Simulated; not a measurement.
# V_O (0) in a 54-atom cell of SrO (Fm-3m)

One charge state (0) of a vacancy in SrO (Fm-3m), run in a cell of 54 host atoms with 1 O taken out.

Method: plane-wave PAW DFT, r2SCAN; relaxation and single points of a defect supercell.

### Step 1. Starting point

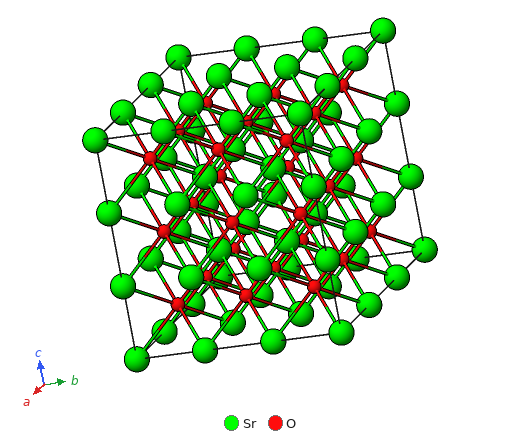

The starting structure, seen slightly off an axis (strontium green, oxygen red). Bonds to atoms that aren't drawn are left out. Some periodic images of atoms are drawn too.

The cell holds 53 atoms: 27 Sr and 26 O. Its edges and angles: a = 11.275 Å, b = 11.275 Å, c = 11.275 Å, α = 60.0°, β = 60.0°, γ = 60.0°. It derives from SrO (space group Fm-3m). Nearest the centre at fractional (0.667, 0.667, 0.333): Sr27 at 2.66 Å, Sr43 at 2.66 Å, Sr31 at 2.66 Å, Sr45 at 2.66 Å, Sr33 at 2.66 Å, Sr49 at 2.66 Å, O46 at 3.76 Å, O34 at 3.76 Å.

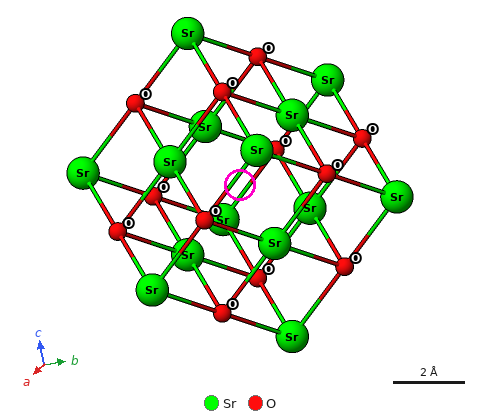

The atoms within 5 Å of the centre. A ring marks the centre wherever it is empty.

Coordinates:

```xyz
53
Lattice="0.0000 7.9726 7.9726 7.9726 0.0000 7.9726 7.9726 7.9726 0.0000" Properties=species:S:1:pos:R:3 pbc="T T T"
Sr    2.6575    2.6575    2.6575
O     0.0000    0.0000    0.0000
Sr    5.3151    5.3151    2.6575
O     2.6575    2.6575    0.0000
Sr    7.9726    7.9726    2.6575
O     5.3151    5.3151    0.0000
Sr    5.3151    2.6575    5.3151
O     2.6575    0.0000    2.6575
Sr    7.9726    5.3151    5.3151
O     5.3151    2.6575    2.6575
Sr   10.6302    7.9726    5.3151
O     7.9726    5.3151    2.6575
Sr    7.9726    2.6575    7.9726
O     5.3151    0.0000    5.3151
Sr   10.6302    5.3151    7.9726
O     7.9726    2.6575    5.3151
Sr   13.2877    7.9726    7.9726
O    10.6302    5.3151    5.3151
Sr    2.6575    5.3151    5.3151
O     0.0000    2.6575    2.6575
Sr    5.3151    7.9726    5.3151
O     2.6575    5.3151    2.6575
Sr    7.9726   10.6302    5.3151
O     5.3151    7.9726    2.6575
Sr    5.3151    5.3151    7.9726
O     2.6575    2.6575    5.3151
Sr    7.9726    7.9726    7.9726
O     5.3151    5.3151    5.3151
Sr   10.6302   10.6302    7.9726
O     7.9726    7.9726    5.3151
Sr    7.9726    5.3151   10.6302
O     5.3151    2.6575    7.9726
Sr   10.6302    7.9726   10.6302
O     7.9726    5.3151    7.9726
Sr   13.2877   10.6302   10.6302
O    10.6302    7.9726    7.9726
Sr    2.6575    7.9726    7.9726
O     0.0000    5.3151    5.3151
Sr    5.3151   10.6302    7.9726
O     2.6575    7.9726    5.3151
Sr    7.9726   13.2877    7.9726
O     5.3151   10.6302    5.3151
Sr    5.3151    7.9726   10.6302
O     2.6575    5.3151    7.9726
Sr    7.9726   10.6302   10.6302
O     5.3151    7.9726    7.9726
Sr   10.6302   13.2877   10.6302
O     7.9726   10.6302    7.9726
Sr    7.9726    7.9726   13.2877
O     5.3151    5.3151   10.6302
Sr   10.6302   10.6302   13.2877
Sr   13.2877   13.2877   13.2877
O    10.6302   10.6302   10.6302
```

Screening for the image-charge correction: ε∞ = 3.86, ε0 = 21.43, computed on the host (DFPT, PBEsol, on the r2SCAN cell), and a cell off the functional's own equilibrium shifts the ionic part.

The relaxed host is scaled by +3.0 % along all axes; the dielectric constants are those of the unstrained host.

The cell's shortest repeat is 11.3 Å.

### Step 2. Geometry, r2SCAN

Random displacements of about 0.05 Å break the site symmetry at the start, so that the relaxation can reach a distorted minimum if there is one. Forces are taken at one point at (¼, ¼, ¼).

q0.relax/input.yaml reads:

```yaml
crystal:
  lattice:
    - [0.0, 2.65754005, 2.65754005]
    - [2.65754005, 0.0, 2.65754005]
    - [2.65754005, 2.65754005, 0.0]
  atoms:
    - { symbol: Sr, position: [0.5, 0.5, 0.5] }
    - { symbol: O, position: [0.0, 0.0, 0.0] }
  supercell: [3, 3, 3]
  defects: [{ vacancy: 51 }]
basis:
  ecutwfc: 500
  xc_grid: 2
hamiltonian:
  xc: r2scan
  pseudopotentials: { kind: paw, paw: { folder: soft_1 } }
kpoints:
  mp_grid: { grid: [1, 1, 1], shift: [0.25, 0.25, 0.25] }
scf:
  occupations: { method: fixed }
  max_iter: 100
output:
  forces: true
  charged_corrections: { epsilon: 3.86, static_epsilon: 21.43 }
relax:
  f_tol: 0.02
  max_steps: 80
  random_displacement: { amplitude: 0.05, seed: 58 }
checkpoint:
  write: "../q0.relax.run"
  compress: false
  write_wavefunctions: true
  write_every: 100000
```

Run with:

```bash
> dft run input.yaml --threads 4 --pin off --max-ram 15073MiB --backend cpu --events-out ev --progress --plain --runs-dir out
```

Numbers of over 12 decimals in the logs are rounded to 6 here.

Log:

```text
[... repeated set-up lines and file paths are left out, and long positions are rounded to six places ...]
Engine: dft, aarch64-unknown-linux-gnu
Pseudopotentials: kind: paw
Pseudopotential: Sr, paw, valence charge 10, recommended cutoff 500 eV (meta_gga), soft_1/Sr.paw
Pseudopotential: O, paw, valence charge 6, recommended cutoff 500 eV (meta_gga), soft_1/O.paw
Functional definition: r2SCAN
  parameter k0 = 0.174
  parameter k1 = 0.065
  parameter a1 = 4.9479
  exchange = r2scan_x(k0 = k0, k1 = k1, a1 = a1)
  correlation = r2scan_c
Crystal: 53 atoms, lattice volume = 1013.522 Å³
Basis set: ecut = 500 eV, 25821 PW (Γ), exchange–correlation on 180×180×180 points (8 copies of the dense FFT grid, shifted against one another)
Bands: 266, of which v1, the nominal top of the filled ones, is band 213 counted from 1 (212 counted from 0)
Symmetry: 1 space group operations
k-points: 1
Non-local potential: Sr, projectors of the file, l = 0: 3, l = 1: 2, l = 2: 2
Non-local potential: O, projectors of the file, l = 0: 2, l = 1: 2, l = 2: 1
PAW form: soft (Blöchl's): semilocal exchange-correlation on the pseudo side does not see the compensation charge
PAW frozen core: Sr, regenerated for the run's functional (the file was generated under x = pbe(κ = 0.804, μ = 0.219515), c = pbe(β = 0.066725))
PAW frozen core: O, regenerated for the run's functional (the file was generated under x = pbe(κ = 0.804, μ = 0.219515), c = pbe(β = 0.066725))
PAW one-centre angular grid: Sr, 302 points (default); XC on 160 Gauss nodes
PAW one-centre angular grid: O, 302 points (default); XC on 160 Gauss nodes
Initial density: superposition of atomic densities (chi_scale 0.1, normalization cell, long waves kept (reshape's long-wave potential 0.32 eV rms))
Initial wavefunctions: pseudopotential atomic-orbital guess
Functional: x = r2scan, c = r2scan; τ floored in thin density (d = 2e-4 eV/Å³)
SCF iter   1: F=—  HF=-110860.638194 eV  |F-HF|=—  |Δ(HF+E_count)|=         —  Δρ=8.17e-2  dr2=5.96e1  dr2_τ=1.92e0  ethr=3.10e-3  ⟨swp⟩=9.0  Hψ=942  notcnv=0  defer=53
preconditioner: auto → Resta (q_TF=auto, 2.361 Å⁻¹)  ε∞=3.0  [insulator: Δε(μ)=2.262 eV  Ē_g=15.781 eV  n_scr=228 (ndim 8)  ℏωp=22.5 eV  f_vac=0.000  ε∞_Penn≈3.0]
SCF iter   2: F=—  HF=-110856.562892 eV  |F-HF|=—  |Δ(HF+E_count)|=    4.08e0  Δρ=3.54e-2  dr2=1.55e1  dr2_τ=2.33e0  ethr=3.10e-3  ⟨swp⟩=8.0  Hψ=854  notcnv=0  defer=51
SCF iter   3: F=—  HF=-110855.050913 eV  |F-HF|=—  |Δ(HF+E_count)|=    1.51e0  Δρ=1.55e-2  dr2=3.10e0  dr2_τ=1.08e-1  ethr=3.10e-3  ⟨swp⟩=4.0  Hψ=654  notcnv=0  defer=51
SCF iter   4: F=—  HF=-110856.052474 eV  |F-HF|=—  |Δ(HF+E_count)|=    1.00e0  Δρ=4.05e-3  dr2=1.48e-1  dr2_τ=1.83e-2  ethr=7.28e-4  ⟨swp⟩=4.0  Hψ=299  notcnv=0  defer=53
SCF iter   5: F=—  HF=-110856.070066 eV  |F-HF|=—  |Δ(HF+E_count)|=   1.76e-2  Δρ=1.76e-3  dr2=2.61e-2  dr2_τ=2.94e-3  ethr=3.48e-5  ⟨swp⟩=5.0  Hψ=381  notcnv=0  defer=53
SCF iter   6: F=—  HF=-110856.068170 eV  |F-HF|=—  |Δ(HF+E_count)|=   1.90e-3  Δρ=8.15e-4  dr2=5.28e-3  dr2_τ=7.02e-4  ethr=6.14e-6  ⟨swp⟩=3.0  Hψ=407  notcnv=0  defer=51
SCF iter   7: F=—  HF=-110856.069121 eV  |F-HF|=—  |Δ(HF+E_count)|=   9.50e-4  Δρ=2.33e-4  dr2=4.30e-4  dr2_τ=2.78e-5  ethr=1.24e-6  ⟨swp⟩=2.0  Hψ=430  notcnv=0  defer=51
SCF iter   8: F=—  HF=-110856.069180 eV  |F-HF|=—  |Δ(HF+E_count)|=   5.99e-5  Δρ=5.90e-5  dr2=2.89e-5  dr2_τ=2.37e-6  ethr=1.01e-7  ⟨swp⟩=2.0  Hψ=297  notcnv=0  defer=51
SCF iter   9: F=-110856.069180 eV  HF=-110856.069182 eV  |F-HF|=2.12e-6  |Δ(HF+E_count)|=   1.25e-6  Δρ=2.14e-5  dr2=3.75e-6  dr2_τ=4.86e-7  ethr=2.35e-9  ⟨swp⟩=6.0  Hψ=947  notcnv=0
SCF 1 converged in 9 iterations: F = -110856.069180 eV  dr2 = 3.75e-6
  greatest PAW one-centre occupation: 0.989 electrons in one spin orbital (limit 2), on the Sr atom at site 32 (counted from 0), in its partial waves of l = 0
relax step   1: F+E_penalty+E_count = -110856.06917961 eV  Δ(F+E_penalty+E_count) = +0.000e0 eV  max|allowed force component| = 7.920e-1 eV/Å  Δτ_max = 0.0000 Å  (9 SCF iters, dr2 threshold 1.00e-5 eV, accepted)
[... the SCF cycles and remarks between the steps are left out from here to the last step ...]
relax step   2: F+E_penalty+E_count = -110856.03758356 eV  Δ(F+E_penalty+E_count) = +3.160e-2 eV  max|allowed force component| = 1.096e0 eV/Å  Δτ_max = 0.1949 Å  (7 SCF iters, dr2 threshold 3.92e-5 eV, rejected (line search))
relax step   3: F+E_penalty+E_count = -110856.51694485 eV  Δ(F+E_penalty+E_count) = -4.478e-1 eV  max|allowed force component| = 1.417e-1 eV/Å  Δτ_max = 0.0974 Å  (10 SCF iters, accepted)
relax step   4: F+E_penalty+E_count = -110856.53484870 eV  Δ(F+E_penalty+E_count) = -1.790e-2 eV  max|allowed force component| = 1.029e-2 eV/Å  Δτ_max = 0.0233 Å  (6 SCF iters, dr2 threshold 1.25e-6 eV, accepted)
iter 1 solved again at ethr=2.30e-10 eV; its pass at ethr=3.10e-3 eV (dr2=9.80e-7 eV) is discarded
SCF iter   1: F=—  HF=-110856.534849 eV  |F-HF|=—  |Δ(HF+E_count)|=         —  Δρ=1.14e-5  dr2=9.86e-7  dr2_τ=1.09e-7  ethr=2.30e-10  ⟨swp⟩=1.0  Hψ=680  notcnv=0  defer=49
SCF iter   2: F=—  HF=-110856.534849 eV  |F-HF|=—  |Δ(HF+E_count)|=   8.63e-8  Δρ=5.29e-6  dr2=2.24e-7  dr2_τ=3.56e-8  ethr=2.30e-10  ⟨swp⟩=2.0  Hψ=390  notcnv=0  defer=49
SCF iter   3: F=-110856.534849 eV  HF=-110856.534849 eV  |F-HF|=4.49e-8  |Δ(HF+E_count)|=   7.00e-8  Δρ=2.88e-6  dr2=7.49e-8  dr2_τ=5.97e-9  ethr=2.35e-11  ⟨swp⟩=4.0  Hψ=774  notcnv=0
SCF 5 converged in 3 iterations: F = -110856.534849 eV  dr2 = 7.49e-8
relax step   5: F+E_penalty+E_count = -110856.53484909 eV  Δ(F+E_penalty+E_count) = -3.978e-7 eV  max|allowed force component| = 1.029e-2 eV/Å  Δτ_max = 0.0000 Å  (3 SCF iters, accepted)
NSCF: frozen V_eff on 1 k-points
the band table was solved once a step of the walk had ended and its energy, with any forces and stress, was formed, with the checks that follow a solve (1420 applications of the Hamiltonian). They found nothing against the state; [...]
iter 1 solved again at ethr=1.74e-11 eV; its pass at ethr=3.10e-3 eV (dr2=7.41e-8 eV) is discarded
SCF iter   1: F=—  HF=-110856.534849 eV  |F-HF|=—  |Δ(HF+E_count)|=         —  Δρ=2.88e-6  dr2=7.48e-8  dr2_τ=5.96e-9  ethr=1.74e-11  ⟨swp⟩=1.0  Hψ=738  notcnv=0
SCF iter   2: F=-110856.534849 eV  HF=-110856.534849 eV  |F-HF|=2.05e-8  |Δ(HF+E_count)|=   3.36e-8  Δρ=1.73e-6  dr2=3.05e-8  dr2_τ=1.66e-9  ethr=1.74e-11  ⟨swp⟩=3.0  Hψ=659  notcnv=0
SCF 6 converged in 2 iterations: F = -110856.534849 eV  dr2 = 3.05e-8
NSCF: frozen V_eff on 1 k-points
the band table was solved once a step of the walk had ended and its energy, with any forces and stress, was formed, with the checks that follow a solve (954 applications of the Hamiltonian). They found nothing against the state; [...]
SCF converged after 2 iterations
Free energy (F): -110856.534849 eV
Harris-Foulkes:  -110856.534849 eV  (|F-HF|=2.05e-8)
Internal energy: -110856.534849 eV  (E = F + TS)
E sigma→0 (E₀):  -110856.534849 eV
Fermi energy:    9.338231 eV
--- Per-component energies (eV) ---
  E_band       = -2409.988983
  E_kinetic    = 10700.129458
  E_local      = -25297.026099  (includes V_loc(G=0)·N_el)
  E_nonlocal   = 7614.664559
  E_hartree    = 6891.630873
  E_xc         = -6329.460704
  E_vxc        = -7308.554131  (∫ρ·V_xc dr)
  E_paw        = -77488.818867  (= ΣΔE_a)
  E_vpaw       = -2324.621969  (= ΣTr[D̂ρ^β])
  E_aug_tail   = 0.006535  (compensation charges beyond the density's cutoff)
  E_vtau       = 422.148864  (kinetic-family band-sum trace: ∫τ·v_τ [+ j·A + Jᵃ·Aᵃ] dr)
  E_ewald      = -26942.887158
  E_core_change = -4.773447  (= ΣΔE_core)
  E_smearing   = -0.000000  (= −TS)
  E_closure    = 0.000000  (closes the sum)
  Σ components = -110856.534849   (vs F -110856.534849, Δ=0.00e0)
--- Forces (eV/Å), atoms counted from 1 ---
  atom   1  Sr     0.00004773     0.00082080    -0.00071830
  atom   2  O      0.00101376    -0.00263076    -0.00070796
  [... 24 atoms left out ...]
  atom  27  Sr     0.00082372    -0.00085643    -0.00275772
  [... 3 atoms left out ...]
  atom  31  Sr    -0.00759571    -0.00318179    -0.00062183
  [... 1 atom left out ...]
  atom  33  Sr     0.00222062     0.00956989     0.00041087
  [... 2 atoms left out ...]
  atom  36  O      0.00010717     0.00202410     0.00111565
  [... 6 atoms left out ...]
  atom  43  Sr    -0.00192498    -0.00809166    -0.00176078
  [... 1 atom left out ...]
  atom  45  Sr     0.01054255     0.00202885    -0.00008753
  atom  46  O      0.00034860    -0.00291224    -0.00272472
  [... 1 atom left out ...]
  atom  48  O      0.00138184    -0.00384467     0.00545280
  atom  49  Sr    -0.00087556     0.00069446     0.00660352
  atom  50  O     -0.00110354     0.00189017    -0.00031143
  [... 3 atoms left out ...]
  max |Σ_I F_I| component: 1.34e-2 eV/Å
--- Band table (eV) ---
  k-point 0: bands = ["-27.2029", "-27.1758", "-27.1696", "-27.1692", [... 258 left out ...] "13.8476", "13.8483", "14.1355", "14.1359"]
--- Relaxed structure (5 steps of the walk, 4 accepted, 0 SCFs on fresh bases) ---
  F+E_penalty+E_count = -110856.53484909 eV   max|allowed force component| = 1.029e-2 eV/Å
  atoms:
    - { symbol: Sr, position: [0.166816, 0.167025, 0.167489] }
    - { symbol: O, position: [0.000253, 0.000257, -1.985821812926225e-7] }
    [... 24 atoms left out ...]
    - { symbol: Sr, position: [0.493453, 0.493575, 0.506549] }
    [... 3 atoms left out ...]
    - { symbol: Sr, position: [0.493368, 0.840120, 0.160175] }
    [... 1 atom left out ...]
    - { symbol: Sr, position: [0.493646, 0.840457, 0.506871] }
    [... 2 atoms left out ...]
    - { symbol: O, position: [0.331346, 0.667002, 0.668928] }
    [... 6 atoms left out ...]
    - { symbol: Sr, position: [0.839951, 0.493554, 0.160186] }
    [... 1 atom left out ...]
    - { symbol: Sr, position: [0.840371, 0.493800, 0.506835] }
    - { symbol: O, position: [0.666868, 0.331594, 0.333435] }
    [... 1 atom left out ...]
    - { symbol: O, position: [0.666820, 0.331295, 0.669138] }
    - { symbol: Sr, position: [0.840118, 0.840344, 0.160621] }
    - { symbol: O, position: [0.666665, 0.666960, -0.001783] }
    [... 3 atoms left out ...]
```

The job ended after 1.9 min (4 threads of Arm Neoverse V2, shared host; peak memory 2.4 GiB; 7.2 min of CPU time).

The steps of the relaxation:

| step | energy less that of the first step (eV) | largest force component (eV/Å) |
| --- | --- | --- |
| 1 | 0.0000 | 0.7920 |
| 2 | 0.0316 | 1.0957 |
| 3 | -0.4478 | 0.1417 |
| 4 | -0.4657 | 0.0103 |
| 5 | -0.4657 | 0.0103 |

Relaxation step 2 was tried and not accepted.

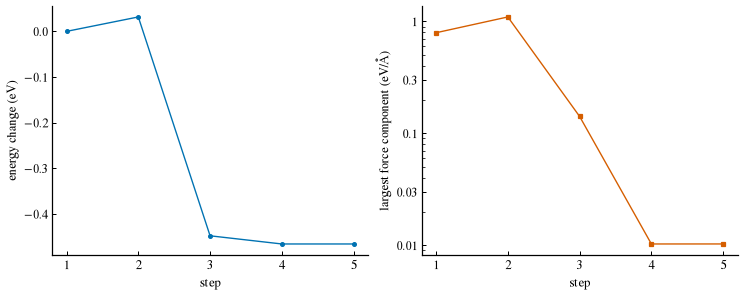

Energy and largest force along the relaxation.

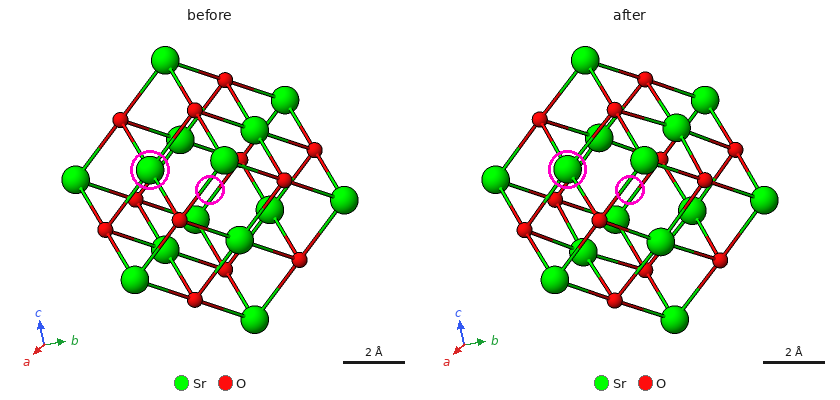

Before and after: the atoms that start within 5 Å of the centre. Sr45, which moves most, is ringed if it is among them. A ring with no atom in it marks the empty centre.

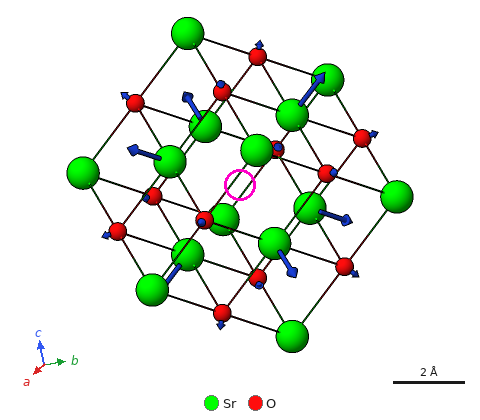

Displacements in the relaxation from the typed sites near the centre, exaggerated, the mean shift taken out; the longest in the cell stands for 0.11 Å. A ring marks the centre wherever it is empty.

The atoms that moved most (Å, from the sites as typed, ahead of the random displacement, the mean shift of all atoms taken out):

| atom | dx | dy | dz | length |
| --- | --- | --- | --- | --- |
| Sr45 | 0.001 | 0.108 | 0.003 | 0.108 |
| Sr31 | -0.002 | -0.107 | -0.002 | 0.108 |
| Sr33 | 0.107 | 0.001 | 0.002 | 0.107 |
| Sr43 | -0.107 | -0.002 | -0.002 | 0.107 |
| Sr27 | -0.003 | -0.003 | -0.107 | 0.107 |
| Sr49 | 0.003 | 0.003 | 0.106 | 0.106 |
| O48 | -0.001 | 0.018 | -0.019 | 0.026 |
| O38 | 0.001 | -0.018 | 0.017 | 0.025 |

The largest force component ends at 0.0103 eV/Å, within the tolerance of 0.02 eV/Å. The energy fell by 0.47 eV, counted from the randomly displaced start.

The atoms nearest to the centre after the run:

| atom | distance (Å) |
| --- | --- |
| Sr43 | 2.761 |
| Sr27 | 2.761 |
| Sr31 | 2.762 |
| Sr49 | 2.768 |
| Sr45 | 2.768 |
| Sr33 | 2.769 |
| O46 | 3.776 |
| O50 | 3.777 |
| O34 | 3.778 |
| O10 | 3.781 |
| O14 | 3.782 |
| O36 | 3.782 |
| O22 | 3.783 |
| O48 | 3.784 |
| O38 | 3.784 |
| O16 | 3.786 |

[end of part 1 of 2]

[Logs are printed without paths, hosts, clocks, repeated set-up lines and the standing remarks that a program may print on its own settings, such as how far it seeks lower states.]

[Hosts, paths, dates, database ids (printed as entryN), source tags and the programs' standing remarks are cut or masked in the printed files.]

[A defect's name tells the site on which it was built; relaxed atoms can leave that site.]

[For some hosts the program warned that the k-mesh of the response run may be too coarse for force constants and the static dielectric constant; such warnings are not shown here.]
